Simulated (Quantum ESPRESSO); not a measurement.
**Magnetic state of MnAu4 from several starts**

Does MnAu4 prefer parallel or opposed moments, or none?

Program: Quantum ESPRESSO 7.5. Level of theory: PBE; plane waves with GBRV 1.5 PBE potentials, no spin-orbit coupling. Results are calculated unless marked as measured.

### 1. The structure

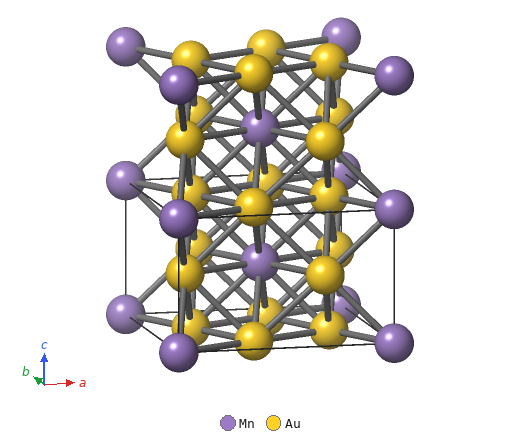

The starting structure, seen slightly off an axis (manganese light purple, gold yellow). 1×1×2 cells are drawn. This picture shows the conventional cell, with its axes. Some periodic images of atoms are drawn too.

As a file:

```cif
data_structure
_symmetry_space_group_name_H-M 'I4/m'
_symmetry_Int_Tables_number 87
_cell_length_a 6.5306
_cell_length_b 6.5306
_cell_length_c 4.0021
_cell_angle_alpha 90.000
_cell_angle_beta 90.000
_cell_angle_gamma 90.000
_cell_volume 170.68
loop_
_atom_site_label
_atom_site_type_symbol
_atom_site_symmetry_multiplicity
_atom_site_Wyckoff_symbol
_atom_site_fract_x
_atom_site_fract_y
_atom_site_fract_z
_atom_site_occupancy
Mn1 Mn 2 a 0.00000 0.00000 0.00000 1
Au1 Au 8 h 0.79539 0.39846 0.00000 1
```

The cell comes from Materials Project 2023-11-01, a database of computed structures, and need not be the stable phase.

### 2. Run 1, typed as ferro +

The signs are those of the starting moments on the seeded atoms, the atoms that are given a moment.

Contents of pw.in:

```
&CONTROL
  calculation = 'scf'
  prefix = 'pwscf'
  outdir = './tmp'
  pseudo_dir = './pseudo'
  disk_io = 'nowf'
  tprnfor = .true.
  tstress = .true.
/
&SYSTEM
  ibrav = 0
  celldm(1) = 8
  nat = 5
  ntyp = 2
  ecutwfc = 40
  ecutrho = 280
  nbnd = 41
  occupations = 'smearing'
  smearing = 'fd'
  degauss = 0.00734986
  nspin = 2
  starting_magnetization(1) = 0.2333
  starting_magnetization(2) = 0
/
&ELECTRONS
  conv_thr = 1d-08
  electron_maxstep = 150
  mixing_beta = 0.3
/
ATOMIC_SPECIES
Mn     54.9380 mn_pbe_v1.5.uspp.F.UPF
Au    196.9666 au_pbe_v1.uspp.F.UPF
CELL_PARAMETERS alat
  -0.7713098232084    0.7713098232084    0.4726816080395
   0.7713098232084   -0.7713098232084    0.4726816080395
   0.7713098232084    0.7713098232084   -0.4726816080395
ATOMIC_POSITIONS crystal
Mn      0.0000000000    0.0000000000    0.0000000000
Au      0.6015449600    0.7953882600    0.3969332300
Au      0.7953882600    0.3984550400    0.1938433000
Au      0.2046117400    0.6015449600    0.8061567000
Au      0.3984550400    0.2046117400    0.6030667700
K_POINTS automatic
14 14 14 0 0 0
```

Command:

```console
$ OMP_NUM_THREADS=1 mpirun -n 8 pw.x -nk 8 -in pw.in > pw.out
```

What it wrote:

```text
Program PWSCF v.7.5 starts

     Message from routine setup:
     using ibrav=0 with symmetry is DISCOURAGED, use correct ibrav instead

     K-points division:     npool     =       8
     Subspace diagonalization in iterative solution of the eigenvalue problem:

     G-vector sticks info
     --------------------
     sticks:   dense  smooth     PW     G-vecs:    dense   smooth      PW
     Sum        1479     841    289                45561    19659    4013

     Using Slab Decomposition

     bravais-lattice index     =            0
     lattice parameter (alat)  =       8.0000  a.u.
     unit-cell volume          =     575.9123 (a.u.)^3
     number of atoms/cell      =            5
     number of atomic types    =            2
     number of electrons       =        59.00
     number of Kohn-Sham states=           41
     kinetic-energy cutoff     =      40.0000  Ry
     charge density cutoff     =     280.0000  Ry
     scf convergence threshold =      1.0E-08
     mixing beta               =       0.3000
     number of iterations used =            8  plain     mixing
     Exchange-correlation= SLA  PW   PBE  PBE
                           (   1   4   3   4   0   0   0)

     celldm(1)=   8.000000  celldm(2)=   0.000000  celldm(3)=   0.000000
     celldm(4)=   0.000000  celldm(5)=   0.000000  celldm(6)=   0.000000

     crystal axes: (cart. coord. in units of alat)
               a(1) = (  -0.771310   0.771310   0.472682 )
               a(2) = (   0.771310  -0.771310   0.472682 )
               a(3) = (   0.771310   0.771310  -0.472682 )

     reciprocal axes: (cart. coord. in units 2 pi/alat)
               b(1) = (  0.000000  0.648248  1.057794 )
               b(2) = (  0.648248  0.000000  1.057794 )
               b(3) = (  0.648248  0.648248  0.000000 )

     PseudoPot. # 1 for Mn read from file:
     mn_pbe_v1.5.uspp.F.UPF
     Pseudo is Ultrasoft + core correction, Zval = 15.0
     Generated by new atomic code, or converted to UPF format
     Using radial grid of  859 points,  6 beta functions with:
                l(1) =   0
                l(2) =   0
                l(3) =   1
                l(4) =   1
                l(5) =   2
                l(6) =   2
     Q(r) pseudized with  8 coefficients,  rinner =    0.950   0.950   0.950
                                                       0.950   0.950

     PseudoPot. # 2 for Au read from file:
     au_pbe_v1.uspp.F.UPF
     Pseudo is Ultrasoft + core correction, Zval = 11.0
     Generated by new atomic code, or converted to UPF format
     Using radial grid of  985 points,  7 beta functions with:
                l(1) =   0
                l(2) =   0
                l(3) =   1
                l(4) =   1
                l(5) =   2
                l(6) =   2
                l(7) =   3
     Q(r) pseudized with  6 coefficients,  rinner =    1.900   1.900   1.900
                                                       1.900   1.900   1.900
                                                       1.900

     atomic species   valence    mass     pseudopotential
     Mn               15.00    54.93800     Mn( 1.00)
     Au               11.00   196.96660     Au( 1.00)

     Starting magnetic structure
     atomic species   magnetization
     Mn              0.233
     Au              0.000

      8 Sym. Ops., with inversion, found

   Cartesian axes

     site n.     atom                  positions (alat units)
         1        Mn     tau(   1) = (   0.0000000   0.0000000   0.0000000  )
         2        Au     tau(   2) = (   0.4556717   0.1566453   0.4726816  )
         3        Au     tau(   3) = (  -0.1566453   0.4556717   0.4726816  )
         4        Au     tau(   4) = (   0.9279551   0.3156381   0.0000000  )
         5        Au     tau(   5) = (   0.3156381   0.6146646   0.0000000  )

     number of k points=   376  Fermi-Dirac smearing, width (Ry)=  0.0073

     Number of k-points >= 100: set verbosity='high' to print them.

     Dense  grid:    45561 G-vectors     FFT dimensions: (  54,  54,  54)

     Smooth grid:    19659 G-vectors     FFT dimensions: (  40,  40,  40)

     Check: negative core charge=   -0.000009
     Generating pointlists ...
     new r_m :   0.2784 (alat units)  2.2274 (a.u.) for type    1
     new r_m :   0.2776 (alat units)  2.2206 (a.u.) for type    2

     Initial potential from superposition of free atoms

     starting charge      58.4994, renormalised to      59.0000
     Starting wfcs are   49 randomized atomic wfcs

     Self-consistent Calculation

     iteration #  1     ecut=    40.00 Ry     beta= 0.30
     Davidson diagonalization with overlap
     ethr =  1.00E-02,  avg # of iterations =  3.4

     total energy              =    -670.48293980 Ry
     estimated scf accuracy    <       2.12526741 Ry

     total magnetization       =     3.27 Bohr mag/cell
     absolute magnetization    =     3.43 Bohr mag/cell

     iteration #  2     ecut=    40.00 Ry     beta= 0.30
     Davidson diagonalization with overlap
     ethr =  3.60E-03,  avg # of iterations =  2.1

     total energy              =    -670.39190304 Ry
     estimated scf accuracy    <       8.65685177 Ry

     total magnetization       =     1.69 Bohr mag/cell
     absolute magnetization    =     1.73 Bohr mag/cell

     iteration #  3     ecut=    40.00 Ry     beta= 0.30
     Davidson diagonalization with overlap
     ethr =  3.60E-03,  avg # of iterations =  2.0

     total energy              =    -671.17691133 Ry
     estimated scf accuracy    <       0.03772361 Ry

     total magnetization       =     3.88 Bohr mag/cell
     absolute magnetization    =     4.10 Bohr mag/cell

     [... further iterations left out ...]

     iteration # 11     ecut=    40.00 Ry     beta= 0.30
     Davidson diagonalization with overlap
     ethr =  8.41E-09,  avg # of iterations =  1.5

     negative rho (up, down):  0.000E+00 2.657E-04

     total energy              =    -671.19533692 Ry
     estimated scf accuracy    <       0.00000102 Ry

     total magnetization       =     4.15 Bohr mag/cell
     absolute magnetization    =     4.51 Bohr mag/cell

     iteration # 12     ecut=    40.00 Ry     beta= 0.30
     Davidson diagonalization with overlap
     ethr =  1.73E-09,  avg # of iterations =  2.0

     negative rho (up, down):  0.000E+00 2.655E-04

     total energy              =    -671.19533715 Ry
     estimated scf accuracy    <       0.00000003 Ry

     total magnetization       =     4.15 Bohr mag/cell
     absolute magnetization    =     4.51 Bohr mag/cell

     iteration # 13     ecut=    40.00 Ry     beta= 0.30
     Davidson diagonalization with overlap
     ethr =  4.77E-11,  avg # of iterations =  5.2

     negative rho (up, down):  0.000E+00 2.655E-04

     total energy              =    -671.19533716 Ry
     estimated scf accuracy    <       0.00000008 Ry

     total magnetization       =     4.15 Bohr mag/cell
     absolute magnetization    =     4.51 Bohr mag/cell

     iteration # 14     ecut=    40.00 Ry     beta= 0.30
     Davidson diagonalization with overlap
     ethr =  4.77E-11,  avg # of iterations =  2.2

     negative rho (up, down):  0.000E+00 2.655E-04

     Magnetic moment per site  (integrated on atomic sphere of radius R)
     atom   1 (R=0.278)  charge= 13.6735  magn=  4.0281
     atom   2 (R=0.278)  charge=  9.2827  magn=  0.0247
     atom   3 (R=0.278)  charge=  9.2827  magn=  0.0247
     atom   4 (R=0.278)  charge=  9.2827  magn=  0.0247
     atom   5 (R=0.278)  charge=  9.2827  magn=  0.0247

     End of self-consistent calculation

     Number of k-points >= 100: set verbosity='high' to print the bands.

     the Fermi energy is    15.0194 ev

!    total energy              =    -671.19533718 Ry
     estimated scf accuracy    <          5.0E-09 Ry
     smearing contrib. (-TS)   =      -0.00385196 Ry
     internal energy E=F+TS    =    -671.19148521 Ry

     The total energy is F=E-TS. E is the sum of the following terms:
     one-electron contribution =     -79.63453587 Ry
     hartree contribution      =     100.46464946 Ry
     xc contribution           =    -275.66482162 Ry
     ewald contribution        =    -416.35677718 Ry

     total magnetization       =     4.15 Bohr mag/cell
     absolute magnetization    =     4.51 Bohr mag/cell

     convergence has been achieved in  14 iterations

     negative rho (up, down):  0.000E+00 2.655E-04

     Forces acting on atoms (cartesian axes, Ry/au):

     atom    1 type  1   force =     0.00000000    0.00000000    0.00000000
     atom    2 type  2   force =    -0.00094953    0.00016431   -0.00000000
     atom    3 type  2   force =    -0.00016431   -0.00094953   -0.00000000
     atom    4 type  2   force =     0.00016431    0.00094953   -0.00000000
     atom    5 type  2   force =     0.00094953   -0.00016431    0.00000000

     Total force =     0.001927     Total SCF correction =     0.000178

     Computing stress (Cartesian axis) and pressure

     negative rho (up, down):  0.000E+00 2.655E-04
          total   stress  (Ry/bohr**3)                   (kbar)     P=       16.33
   0.00010823  -0.00000000   0.00000000           15.92       -0.00        0.00
   0.00000000   0.00010823   0.00000000            0.00       15.92        0.00
   0.00000000   0.00000000   0.00011658            0.00        0.00       17.15

=------------------------------------------------------------------------------=
   JOB DONE.
=------------------------------------------------------------------------------=
```

The job ended after 4.7 min (8 MPI ranks of Arm Neoverse V2, shared host; peak memory 2.2 GiB; 38 min of CPU time).

Spin moment in the atom's sphere by atom:

```tsv
atom	spin moment in the atom's sphere (μB)
Mn1	4.03
Au2	0.02
Au3	0.02
Au4	0.02
Au5	0.02
```

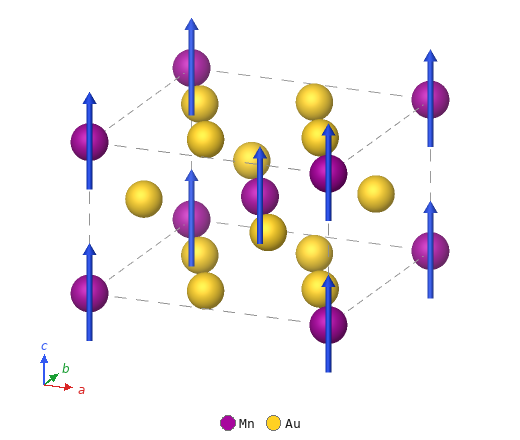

Spin moment in the atom's sphere as arrows, the longest 4.03 μB. Up and down stand for the sign. Arrows give size and sign along the axis of quantisation, drawn up and down the page. Some periodic images of atoms are drawn too.

This step gave:

```
smearing term TS : 0.05241 eV
pressure         : 1.633 GPa
net moment       : 4.148 μB
integrated |m|   : 4.514 μB
final state      : ferromagnetic
```

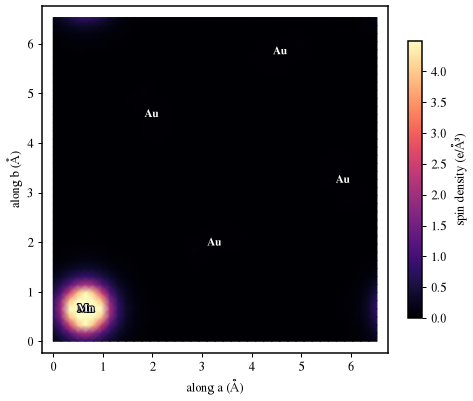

Spin density in the ab plane of the conventional cell at fractional z = 0.000, with atoms of Mn and Au within 0.2 Å of it. The map starts off the cell's origin, so that atoms lie inside it.

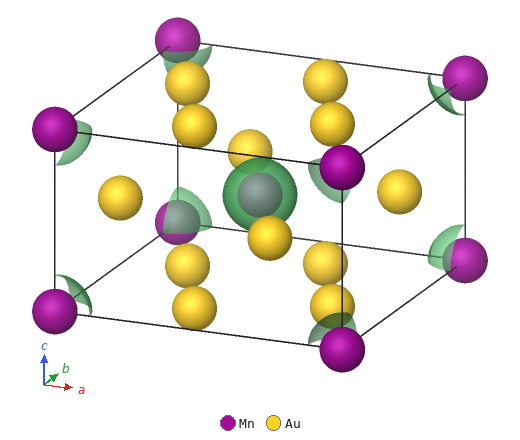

Surface of spin density = 0.43 e/Å³, which holds about 70 % of the integral of its size.

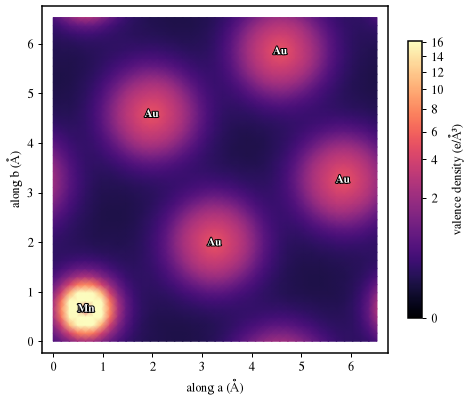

Valence density in the ab plane of the conventional cell at fractional z = 0.000, with atoms of Mn and Au within 0.2 Å of it. It is the smooth field of the valence electrons, not physical close to the nuclei. The map starts off the cell's origin, so that atoms lie inside it. The colour scale is stretched toward low values.

[end of part 1 of 2]

[Logs and program files are shortened in this print: banners, set-up blocks, solver, clock and traceback lines can be left out without a mark of their own.]

[Logs are printed without paths, hosts, clocks, repeated set-up lines and the standing remarks that a program may print on its own settings, such as how far it seeks lower states.]

[Hosts, paths, dates, database ids (printed as entryN), source tags and the programs' standing remarks are cut or masked in the printed files.]

[Where a cell is said to come from a database of computed structures, the database is the Materials Project.]
